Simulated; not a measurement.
**Geometry relaxation, with input and output: ZnSe**

System: ZnSe (Imm2, 2 atoms in the cell).
Method: DFT PBEsol, scalar-relativistic, plane waves, PAW, no spin polarisation.

The structure derives from an entry of the Crystallography Open Database. It belongs to a series of runs on one base structure; here: film's bulk on the substrate's plane, third vector and atoms relaxed.

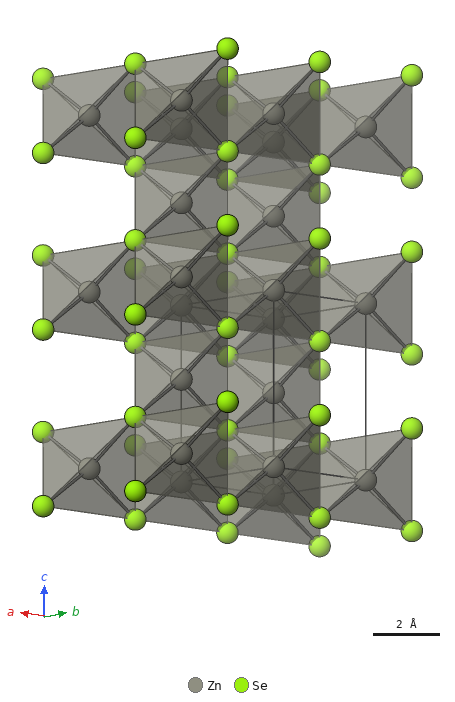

Fig. 1: The input geometry (polyhedral view of the cell 2 times as large as that of the calculation, set on its symmetry axes, repeated 2 × 1 × 2, seen at an oblique angle; polyhedra are completed across the faces of the cell). An atom can appear more than once, as a periodic image.

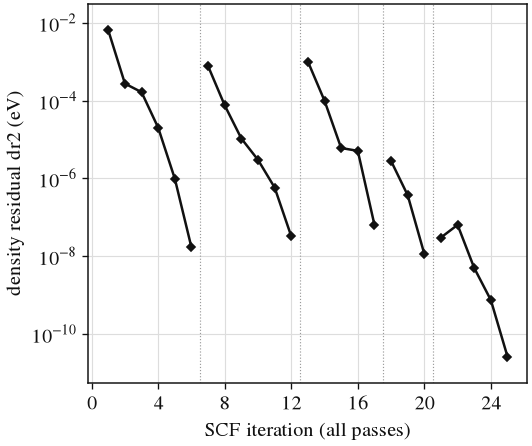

Fig. 2: Convergence of the self-consistent field: density residual dr2 against the SCF iteration. The dotted lines part the SCF passes of the relaxation: geometry steps, rejected trials and re-solves on a re-selected basis. The 5 passes take 3 to 6 iterations each, 25 in all.

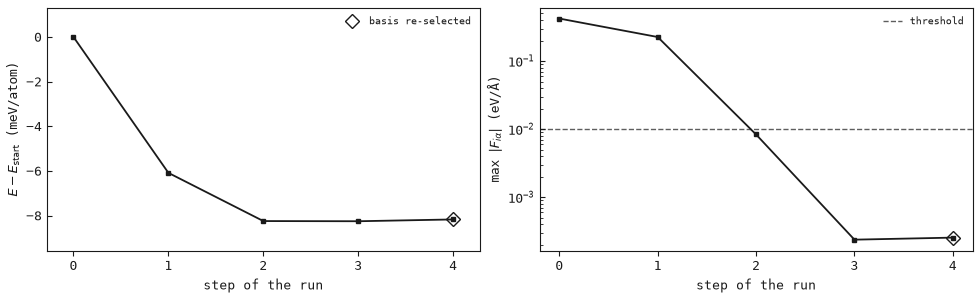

Fig. 3: Progress of the relaxation, step by step (the first geometry is step 0 here and step 1 in the log).

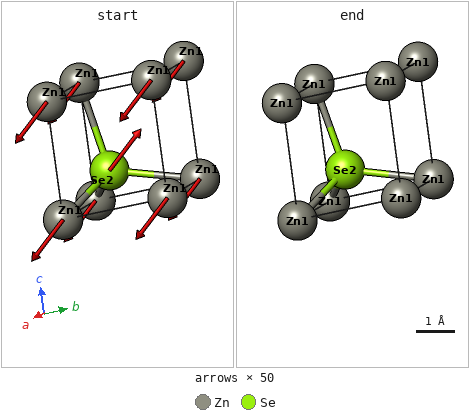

Fig. 4: Before (left) and after (right) the relaxation, at one scale (ball-and-stick view of the reduced cell, seen slightly off an axis). The red arrows give the displacements (without the part carried along by the change of the cell), magnified 50 times. The largest moves relative to the cell, 0.029 Å, are those of Zn1 and Se2. Largest moves by element: Zn 0.029 Å, Se 0.029 Å. The drawn cell changes as follows: a stays at 3.868 Å, b = c 3.934 → 3.922 Å (−0.3 %), α 63.3° → 62.7°; the volume changes by −1.1 %. Among the contacts that change: Zn1–Se2 2.475 → 2.424 Å. Among the angles that change: Se2–Zn1–Se2 109.5° → 107.2°, Zn1–Se2–Zn1 109.5° → 107.2°. The space group stays Imm2 (No. 44). The energy falls by 8.3 meV per atom in 3 geometry steps. Largest force component: 0.42 eV/Å at the start, 0.00025 eV/Å at the end. Pressure: 1.98 GPa at the start and 2.38 GPa at the end. A last SCF at the same geometry on a re-selected plane-wave basis shifts the energy by +0.1 meV per atom. (Atoms are counted from 1 in the order of the input.)

These pictures come from the run below.

The input:
```yaml
crystal:
  lattice:
    - [3.8681183869, 0.0, 0.0]
    - [0.0, 5.4703454836, 0.0]
    - [1.9340591934, -2.7351727418, 2.0629977895]
  atoms:
    - { symbol: Zn, position: [0.0, 0.0, 0.0] }
    - { symbol: Se, position: [0.5, 0.75, 0.0] }
basis:
  ecutwfc: 420
kpoints:
  mp_grid: { grid: [7, 5, 13] }
hamiltonian:
  xc: pbesol
scf:
  occupations: { method: gaussian, width: 0.02 }
output:
  forces: true
  stress: true
  eigenvalues: true
relax:
  adjacent_minimum: "off"
  f_tol: 0.01
  max_steps: 50
  cell: { fix: [a, b, gamma], stress_tol: 0.1 }
```

Run as:
```bash
dft run input.yaml --threads 2 --pin off --max-ram 5120MiB --backend cpu --events-out ev --progress --plain --runs-dir out
```

Output:
```
Warning: crystal.symmetry: narrowed to the stabiliser of the k-point mesh — unitary ops 4 → 1; excluded 3 operations that carry a point of the 7×5×13 mesh (shift [0, 0, 0]) off the mesh (the run samples exactly the mesh kpoints.mp_grid names, as under crystal.symmetry.detect: false, and its converged state has the mesh's symmetry, not the crystal's; ε∞, the Born charges and the force constants of a linear response (`dielectric:` by the response, `phonons.method: dfpt`) are averaged over those of the crystal's operations that the state keeps within a tolerance, where `mesh_tensors`, `unaveraged_element` or `gamma_mean_max_change_ev_ang2` stands beside them; a row that `dielectric.field_direction` solves alone is averaged likewise, with nothing beside; a Γ-centred mesh of equal divisions is mapped onto itself by every operation and keeps the whole group, as does a half-shifted one under kpoints.further_shifts: images)
Engine: dft, x86_64-unknown-linux-gnu
Pseudopotentials: kind: paw
Pseudopotential: Zn, paw, valence charge 12, recommended cutoff 420 eV (normal), Zn.paw
Pseudopotential: Se, paw, valence charge 16, recommended cutoff 420 eV (normal), Se.paw
Functional definition: PBEsol
  exchange = pbesol_x
  correlation = pbesol_c
Crystal: 2 atoms, lattice volume = 43.653 Å³
Basis set: ecut = 420 eV, 881 PW (Γ), exchange–correlation on 54×80×54 points (8 copies of the dense FFT grid, shifted against one another)
Bands: 18, of which v1, the nominal top of the filled ones, is band 14 counted from 1 (13 counted from 0)
Symmetry: 1 space group operations
k-points: 228 of 455 (time reversal used)
Non-local potential: Zn, projectors of the file, l = 0: 2, l = 1: 2, l = 2: 3, l = 3: 1
Non-local potential: Se, projectors of the file, l = 0: 2, l = 1: 2, l = 2: 3, l = 3: 1
PAW form: soft (Blöchl's): semilocal exchange-correlation on the pseudo side does not see the compensation charge
PAW frozen core: Zn, regenerated for the run's functional, and the local potential with it (the file was generated under x = pbe(κ = 0.804, μ = 0.2195149727645171), c = pbe(β = 0.06672455060314922))
PAW frozen core: Se, regenerated for the run's functional, and the local potential with it (the file was generated under x = pbe(κ = 0.804, μ = 0.2195149727645171), c = pbe(β = 0.06672455060314922))
PAW one-centre angular grid: Zn, 590 points (default); XC on 64 Gauss nodes
PAW one-centre angular grid: Se, 590 points (default); XC on 64 Gauss nodes
Initial density: superposition of atomic densities (neutral atoms: chi_scale 0, normalization atom), corrected by the library's trained network
Initial wavefunctions: pseudopotential atomic-orbital guess
Functional: x = pbesol(κ = 0.804, μ = 0.12345679012345678), c = pbesol(β = 0.046)
SCF iter   1: F=—  HF=-8706.412101 eV  |F-HF|=—  |Δ(HF+E_count)|=         —  Δρ=3.92e-3  dr2=6.41e-3  ethr=1.77e-3  ⟨swp⟩=6.0  Hψ=21823  notcnv=0
preconditioner: auto → none  [insulator: Δε(μ)=1.203 eV  Ē_g=12.023 eV  σ=0.020 eV  W_gap=1.00  n_scr=14 (ndim 8)  ℏωp=23.8 eV  f_vac=0.106  D(μ)=0.00/eV (n_scr^D=0)  ε∞_Penn≈4.9]
SCF iter   2: F=—  HF=-8706.409803 eV  |F-HF|=—  |Δ(HF+E_count)|=   2.30e-3  Δρ=1.01e-3  dr2=2.74e-4  ethr=2.29e-5  ⟨swp⟩=2.0  Hψ=8822  notcnv=0
SCF iter   3: F=—  HF=-8706.409742 eV  |F-HF|=—  |Δ(HF+E_count)|=   6.15e-5  Δρ=8.20e-4  dr2=1.65e-4  ethr=9.78e-7  ⟨swp⟩=2.0  Hψ=6791  notcnv=0
SCF iter   4: F=—  HF=-8706.409716 eV  |F-HF|=—  |Δ(HF+E_count)|=   2.54e-5  Δρ=2.80e-4  dr2=2.01e-5  ethr=5.89e-7  ⟨swp⟩=2.0  Hψ=5282  notcnv=0
SCF iter   5: F=—  HF=-8706.409722 eV  |F-HF|=—  |Δ(HF+E_count)|=   5.47e-6  Δρ=6.27e-5  dr2=9.81e-7  ethr=7.20e-8  ⟨swp⟩=2.2  Hψ=5092  notcnv=0
SCF iter   6: F=-8706.409722 eV  HF=-8706.409722 eV  |F-HF|=1.60e-8  |Δ(HF+E_count)|=   5.51e-7  Δρ=7.89e-6  dr2=1.68e-8  ethr=3.57e-10  ⟨swp⟩=3.7  Hψ=17906  notcnv=0
SCF 1 converged in 6 iterations: F = -8706.409722 eV  dr2 = 1.68e-8
  greatest PAW one-centre occupation: 1.000 electrons in one spin orbital (limit 2), on the Se atom at site 1 (counted from 0), in its partial waves of l = 2
relax step   1: F+E_penalty+E_count = -8706.40972229 eV  Δ(F+E_penalty+E_count) = +0.000e0 eV  max|allowed force component| = 4.212e-1 eV/Å  Δτ_max = 0.0000 Å  P = +1.980 GPa  Ω = 43.653 Å³  fix = [a, b, gamma]  reactions: a +5.854, b +2.584 GPa; gamma -0.000 GPa/rad  (6 SCF iters, dr2 threshold 1.00e-7 eV, accepted)
Crystal: 2 atoms, lattice volume = 43.334 Å³
Initial density: handed on by an earlier stage of this run
Initial wavefunctions: those handed on with the density
iter 1 solved again at ethr=2.57e-6 eV; its pass at ethr=3.10e-3 eV (dr2=7.20e-4 eV) is discarded
SCF iter   1: F=—  HF=-8706.422190 eV  |F-HF|=—  |Δ(HF+E_count)|=         —  Δρ=1.75e-3  dr2=7.71e-4  ethr=2.57e-6  ⟨swp⟩=2.0  Hψ=25121  notcnv=0
preconditioner: auto → none  [insulator: Δε(μ)=1.224 eV  Ē_g=12.092 eV  σ=0.020 eV  W_gap=1.00  n_scr=14 (ndim 8)  ℏωp=23.9 eV  f_vac=0.091  D(μ)=0.00/eV (n_scr^D=0)  ε∞_Penn≈4.9]
SCF iter   2: F=—  HF=-8706.421901 eV  |F-HF|=—  |Δ(HF+E_count)|=   2.89e-4  Δρ=6.13e-4  dr2=7.54e-5  ethr=2.57e-6  ⟨swp⟩=2.0  Hψ=6842  notcnv=0
SCF iter   3: F=—  HF=-8706.421897 eV  |F-HF|=—  |Δ(HF+E_count)|=   4.39e-6  Δρ=1.96e-4  dr2=1.06e-5  ethr=2.69e-7  ⟨swp⟩=2.0  Hψ=5928  notcnv=0
SCF iter   4: F=—  HF=-8706.421896 eV  |F-HF|=—  |Δ(HF+E_count)|=   1.06e-6  Δρ=1.14e-4  dr2=3.00e-6  ethr=3.79e-8  ⟨swp⟩=2.1  Hψ=6000  notcnv=0
SCF iter   5: F=—  HF=-8706.421896 eV  |F-HF|=—  |Δ(HF+E_count)|=   1.12e-7  Δρ=4.44e-5  dr2=5.83e-7  ethr=1.07e-8  ⟨swp⟩=2.0  Hψ=5244  notcnv=0
SCF iter   6: F=-8706.421896 eV  HF=-8706.421896 eV  |F-HF|=1.55e-8  |Δ(HF+E_count)|=   2.84e-8  Δρ=1.24e-5  dr2=3.25e-8  ethr=7.14e-10  ⟨swp⟩=5.8  Hψ=19571  notcnv=0
SCF 2 converged in 6 iterations: F = -8706.421896 eV  dr2 = 3.25e-8
relax step   2: F+E_penalty+E_count = -8706.42189560 eV  Δ(F+E_penalty+E_count) = -1.217e-2 eV  max|allowed force component| = 2.255e-1 eV/Å  Δτ_max = 0.0129 Å  P = +2.271 GPa  Ω = 43.334 Å³  energy of the carried Pulay correction = +1.106e-4 eV  fix = [a, b, gamma]  reactions: a +5.143, b +2.847 GPa; gamma -0.000 GPa/rad  (6 SCF iters, dr2 threshold 2.00e-7 eV, accepted)
Crystal: 2 atoms, lattice volume = 43.109 Å³
Basis set: ecut = 420 eV, 873 PW (Γ), exchange–correlation on 54×80×54 points (8 copies of the dense FFT grid, shifted against one another)
iter 1 solved again at ethr=3.49e-6 eV; its pass at ethr=3.10e-3 eV (dr2=9.78e-4 eV) is discarded
SCF iter   1: F=—  HF=-8706.426606 eV  |F-HF|=—  |Δ(HF+E_count)|=         —  Δρ=2.09e-3  dr2=1.01e-3  ethr=3.49e-6  ⟨swp⟩=2.0  Hψ=25645  notcnv=0
preconditioner: auto → none  [insulator: Δε(μ)=1.209 eV  Ē_g=12.113 eV  σ=0.020 eV  W_gap=1.00  n_scr=14 (ndim 8)  ℏωp=24.0 eV  f_vac=0.089  D(μ)=0.00/eV (n_scr^D=0)  ε∞_Penn≈4.9]
SCF iter   2: F=—  HF=-8706.426220 eV  |F-HF|=—  |Δ(HF+E_count)|=   3.86e-4  Δρ=7.27e-4  dr2=9.93e-5  ethr=3.49e-6  ⟨swp⟩=2.0  Hψ=6842  notcnv=0
SCF iter   3: F=—  HF=-8706.426210 eV  |F-HF|=—  |Δ(HF+E_count)|=   9.54e-6  Δρ=1.66e-4  dr2=6.04e-6  ethr=3.55e-7  ⟨swp⟩=2.0  Hψ=5940  notcnv=0
SCF iter   4: F=—  HF=-8706.426214 eV  |F-HF|=—  |Δ(HF+E_count)|=   4.19e-6  Δρ=1.39e-4  dr2=5.11e-6  ethr=2.16e-8  ⟨swp⟩=2.8  Hψ=7240  notcnv=0
SCF iter   5: F=-8706.426213 eV  HF=-8706.426213 eV  |F-HF|=5.91e-8  |Δ(HF+E_count)|=   1.84e-6  Δρ=2.12e-5  dr2=6.44e-8  ethr=7.14e-10  ⟨swp⟩=4.1  Hψ=19127  notcnv=0
SCF 3 converged in 5 iterations: F = -8706.426213 eV  dr2 = 6.44e-8
relax step   3: F+E_penalty+E_count = -8706.42621270 eV  Δ(F+E_penalty+E_count) = -4.317e-3 eV  max|allowed force component| = 8.327e-3 eV/Å  Δτ_max = 0.0161 Å  P = +2.490 GPa  Ω = 43.109 Å³  energy of the carried Pulay correction = +1.894e-4 eV  fix = [a, b, gamma]  reactions: a +4.265, b +3.006 GPa; gamma -0.000 GPa/rad  (5 SCF iters, dr2 threshold 2.00e-7 eV, accepted)
Crystal: 2 atoms, lattice volume = 43.170 Å³
iter 1 solved again at ethr=9.66e-9 eV; its pass at ethr=3.10e-3 eV (dr2=2.71e-6 eV) is discarded
SCF iter   1: F=—  HF=-8706.426230 eV  |F-HF|=—  |Δ(HF+E_count)|=         —  Δρ=8.35e-5  dr2=2.81e-6  ethr=9.66e-9  ⟨swp⟩=3.0  Hψ=26912  notcnv=0
preconditioner: auto → none  [insulator: Δε(μ)=1.204 eV  Ē_g=12.102 eV  σ=0.020 eV  W_gap=1.00  n_scr=14 (ndim 8)  ℏωp=24.0 eV  f_vac=0.091  D(μ)=0.00/eV (n_scr^D=0)  ε∞_Penn≈4.9]
SCF iter   2: F=—  HF=-8706.426229 eV  |F-HF|=—  |Δ(HF+E_count)|=   9.69e-7  Δρ=3.59e-5  dr2=3.69e-7  ethr=9.66e-9  ⟨swp⟩=2.8  Hψ=6231  notcnv=0
SCF iter   3: F=-8706.426229 eV  HF=-8706.426229 eV  |F-HF|=1.04e-9  |Δ(HF+E_count)|=   4.58e-8  Δρ=6.97e-6  dr2=1.14e-8  ethr=3.56e-10  ⟨swp⟩=5.2  Hψ=18311  notcnv=0
SCF 4 converged in 3 iterations: F = -8706.426229 eV  dr2 = 1.14e-8
relax step   4: F+E_penalty+E_count = -8706.42622868 eV  Δ(F+E_penalty+E_count) = -1.598e-5 eV  max|allowed force component| = 2.369e-4 eV/Å  Δτ_max = 0.0001 Å  P = +2.384 GPa  Ω = 43.170 Å³  energy of the carried Pulay correction = +1.680e-4 eV  fix = [a, b, gamma]  reactions: a +4.238, b +2.915 GPa; gamma -0.000 GPa/rad  (3 SCF iters, dr2 threshold 9.96e-8 eV, accepted)
Initial wavefunctions: pseudopotential atomic-orbital guess (no wavefunctions were taken with the density)
iter 1 solved again at ethr=5.48e-8 eV; its pass at ethr=3.10e-3 eV (dr2=1.53e-5 eV) is discarded
SCF iter   1: F=—  HF=-8706.426069 eV  |F-HF|=—  |Δ(HF+E_count)|=         —  Δρ=1.82e-5  dr2=3.02e-8  ethr=5.48e-8  ⟨swp⟩=2.9  Hψ=31789  notcnv=0
preconditioner: auto → none  [insulator: Δε(μ)=1.204 eV  Ē_g=12.103 eV  σ=0.020 eV  W_gap=1.00  n_scr=14 (ndim 8)  ℏωp=24.0 eV  f_vac=0.091  D(μ)=0.00/eV (n_scr^D=0)  ε∞_Penn≈4.9]
SCF iter   2: F=—  HF=-8706.426068 eV  |F-HF|=—  |Δ(HF+E_count)|=   9.11e-8  Δρ=1.84e-5  dr2=6.38e-8  ethr=1.08e-10  ⟨swp⟩=2.7  Hψ=7975  notcnv=0
SCF iter   3: F=—  HF=-8706.426068 eV  |F-HF|=—  |Δ(HF+E_count)|=   7.03e-9  Δρ=4.97e-6  dr2=4.96e-9  ethr=1.08e-10  ⟨swp⟩=2.0  Hψ=5929  notcnv=0
SCF iter   4: F=—  HF=-8706.426068 eV  |F-HF|=—  |Δ(HF+E_count)|=   2.10e-9  Δρ=1.79e-6  dr2=7.42e-10  ethr=1.77e-11  ⟨swp⟩=2.0  Hψ=6073  notcnv=0
SCF iter   5: F=-8706.426068 eV  HF=-8706.426068 eV  |F-HF|=3.64e-11  |Δ(HF+E_count)|=  8.91e-11  Δρ=4.58e-7  dr2=2.62e-11  ethr=1.00e-12  ⟨swp⟩=3.9  Hψ=18936  notcnv=0
SCF 5 converged in 5 iterations: F = -8706.426068 eV  dr2 = 2.62e-11
relax step   5: F+E_penalty+E_count = -8706.42606844 eV  Δ(F+E_penalty+E_count) = +1.602e-4 eV  max|allowed force component| = 2.537e-4 eV/Å  Δτ_max = 0.0000 Å  P = +2.384 GPa  Ω = 43.170 Å³  fix = [a, b, gamma]  reactions: a +4.239, b +2.915 GPa; gamma -0.001 GPa/rad  stress off target by 1.71e-3 GPa on what of the cell is left free  SCF on the basis re-selected at this cell (its energy is not comparable with the rows above)  (5 SCF iters)
basis re-selected at this cell: Δ(F+E_penalty+E_count) = +1.602e-4 eV, ΔP = -0.000 GPa vs the last step (what re-selecting the basis moved, of the pressure what is left beyond the Pulay correction that the steps carried, after the strain that the cell walked since its last selection, with what the two solves' SCF thresholds leave and, on support functions, any second-order correction that the steps lacked; it is no measure of the basis error at this ecutwfc). This SCF's stress stands 1.71e-3 GPa from its target on what of the cell is left free (relax.cell.stress_tol is 1.00e-1 GPa) and its largest allowed force component is 2.54e-4 eV/Å (relax.f_tol is 1.00e-2 eV/Å): within both
SCF converged after 5 iterations
Free energy (F): -8706.426068 eV
Harris-Foulkes:  -8706.426068 eV  (|F-HF|=3.64e-11)
Internal energy: -8706.426068 eV  (E = F + TS)
E sigma→0 (E₀):  -8706.426068 eV
Fermi energy:    8.131182 eV
--- Per-component energies (eV) ---
  E_band       = -369.540732
  E_kinetic    = 251.283526
  E_local      = -4312.388555  (includes V_loc(G=0)·N_el)
  E_nonlocal   = 22.270869
  E_hartree    = 1999.113070
  E_xc         = -239.703305
  E_vxc        = -151.529676  (∫ρ·V_xc dr)
  E_paw        = -3658.290109  (= ΣΔE_a)
  E_vpaw       = -177.402007  (= ΣTr[D̂ρ^β])
  E_aug_tail   = -0.000940  (compensation charges beyond the density's cutoff)
  E_ewald      = -2770.516430
  E_core_change = 1.805805  (= ΣΔE_core)
  E_smearing   = -0.000000  (= −TS)
  E_closure    = -0.000000  (closes the sum)
  Σ components = -8706.426068   (vs F -8706.426068, Δ=0.00e0)
--- Forces (eV/Å), atoms counted from 1 ---
  atom   1  Zn    -0.00000060    -0.00025397    -0.00000236
  atom   2  Se     0.00000059     0.00025348     0.00000236
  max |Σ_I F_I| component: 4.85e-7 eV/Å
--- Stress (GPa, compression-positive) ---
        4.238814       0.000501      -0.000084
        0.000501       2.915012       0.000090
       -0.000084       0.000090      -0.001709
  P = ⅓ Tr σ = 2.3840 GPa (23.840 kbar)
--- Band table (eV; the first three rows and the last of 228) ---
  k-point 0: bands = ["-39.6330", "-39.6313", "-39.6234", "-39.6201", "-39.6154", "-6.2443", "0.6158", "0.6418", "0.6482", "1.0502", "1.0548", "7.2029", "7.4316", "7.5294", "8.7329", "12.8228", "13.1692", "13.4672"]
  k-point 1: bands = ["-39.6330", "-39.6313", "-39.6234", "-39.6201", "-39.6154", "-6.1401", "0.6165", "0.6614", "0.6672", "1.0463", "1.0551", "5.9490", "6.9932", "7.4418", "9.9127", "12.8439", "13.5554", "13.6063"]
  k-point 2: bands = ["-39.6329", "-39.6313", "-39.6234", "-39.6200", "-39.6154", "-5.8611", "0.6583", "0.6977", "0.7171", "1.0405", "1.0578", "4.4130", "5.9547", "7.1531", "11.1838", "13.2407", "13.9964", "14.0018"]
  k-point 227: bands = ["-39.6329", "-39.6311", "-39.6233", "-39.6200", "-39.6151", "-5.1391", "0.7247", "0.8126", "0.9625", "1.0773", "1.2786", "2.4172", "4.4562", "5.5560", "11.3026", "12.8585", "14.3988", "16.3140"]
--- Relaxed structure (4 steps of the walk, 4 accepted, 1 SCFs on fresh bases) ---
  F+E_penalty+E_count = -8706.42606844 eV   max|allowed force component| = 2.537e-4 eV/Å   (the final SCF, on the basis selected at the relaxed cell)
  cell:  # Å, volume = 43.1696 Å³
    - [3.8681183865705306, 3.793832895555517e-10, -5.0486258422256315e-5]
    - [5.365279971279174e-10, 5.470345482982192, 8.221464233323301e-5]
    - [1.9340322669456036, -2.7351417361983614, 2.040090122252152]
  atoms:
    - { symbol: Zn, position: [-2.7381680860342684e-6, 0.005319546138212048, 5.036966484602881e-6] }
    - { symbol: Se, position: [0.5000027381680859, 0.7446804538617884, -5.036966484602889e-6] }
```

Trajectory as extended XYZ (Å, eV, eV/Å), 5 frames, from step=1 to step=5:
```
2
Lattice="3.8681 0.0000 0.0000 0.0000 5.4703 0.0000 1.9341 -2.7352 2.0630" Properties=species:S:1:pos:R:3:forces:R:3 step=1 energy=-8706.40972 pressure_GPa=1.98
Zn    0.0000    0.0000    0.0000    0.0000   0.4212   0.0000
Se    1.9341    4.1028    0.0000    0.0000  -0.4212   0.0000
2
Lattice="3.8681 0.0000 -0.0000 0.0000 5.4703 0.0001 1.9340 -2.7352 2.0479" Properties=species:S:1:pos:R:3:forces:R:3 step=2 energy=-8706.42190 pressure_GPa=2.27
Zn    0.0000    0.0129    0.0000    0.0000   0.2255   0.0000
Se    1.9341    4.0898    0.0000    0.0000  -0.2255   0.0000
2
Lattice="3.8681 0.0000 -0.0001 0.0000 5.4703 0.0001 1.9340 -2.7351 2.0372" Properties=species:S:1:pos:R:3:forces:R:3 step=3 energy=-8706.42621 pressure_GPa=2.49
Zn    0.0000    0.0290    0.0000    0.0000  -0.0082   0.0000
Se    1.9341    4.0737    0.0000    0.0000   0.0085   0.0000
2
Lattice="3.8681 0.0000 -0.0001 0.0000 5.4703 0.0001 1.9340 -2.7351 2.0401" Properties=species:S:1:pos:R:3:forces:R:3 step=4 energy=-8706.42623 pressure_GPa=2.38
Zn    0.0000    0.0291    0.0000    0.0000  -0.0002   0.0000
Se    1.9341    4.0737    0.0000    0.0000   0.0002   0.0000
2
Lattice="3.8681 0.0000 -0.0001 0.0000 5.4703 0.0001 1.9340 -2.7351 2.0401" Properties=species:S:1:pos:R:3:forces:R:3 step=5 energy=-8706.42607 pressure_GPa=2.38
Zn    0.0000    0.0291    0.0000    0.0000  -0.0003   0.0000
Se    1.9341    4.0737    0.0000    0.0000   0.0003   0.0000
```

Results in brief:

| quantity | value |
| --- | --- |
| outcome | converged |
| space group (tolerance 0.01 Å) | Imm2 (44) |
| electrons treated | 28 |
| free energy | −8706.4261 eV |
| Fermi energy | 8.131 eV |
| gap on the k-point mesh | 1.20 eV |
| pressure | 2.38 GPa |
| final volume | 43.17 Å³ |
| largest force (length of the vector) at the end | under 0.001 eV/Å |
| final cell | a = 3.868 Å, b = 5.470 Å, c = 3.922 Å, α = 134.21°, β = 60.46°, γ = 90.00° |
| hardware | 2 threads of AMD EPYC (Zen 3), 32 GiB of memory available, shared host |
| wall time | 39 s (CPU time 78 s) |
| peak memory | 0.57 GiB |

Notes:

The program warns: the k-point mesh lowers the symmetry that the run can use.
